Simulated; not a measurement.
# GaAs: vibrational heat capacity

GaAs, cubic, space group F4̄3m (No. 216), a = 5.746 Å. The phonons behind the curve were computed with PBE by finite displacements in a 3 × 3 × 3 supercell, at the computed lattice constants.

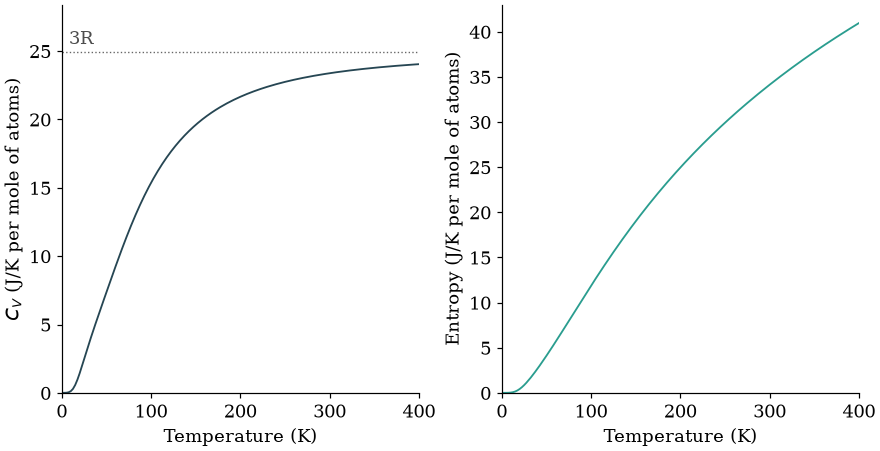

At 300 K the heat capacity is 23.4 J/K per mole of atoms, 94 % of the classical 3R = 24.9. Half of 3R is reached at 79 K and 90 % at 233 K. The highest phonon frequency is 258 cm⁻¹, which corresponds to 371 K: far below that temperature the stiffest modes are hardly excited. The vibrational entropy at 300 K is 34.1 J/K per mole of atoms. The calculation is harmonic and at constant volume, so a measured heat capacity at constant pressure lies somewhat higher at high temperature.

The run (finite-displacement phonons, self-consistent phonons and interpolated qmesh, PBE, GaAs, 2 atoms in the unit cell, k-mesh 12×12×12, cutoff 420 eV, supercell 3×3×3) took 10 min on 1 × NVIDIA GB200 (shared by up to 2 runs) with 18 threads of Arm Neoverse V2, shared host.
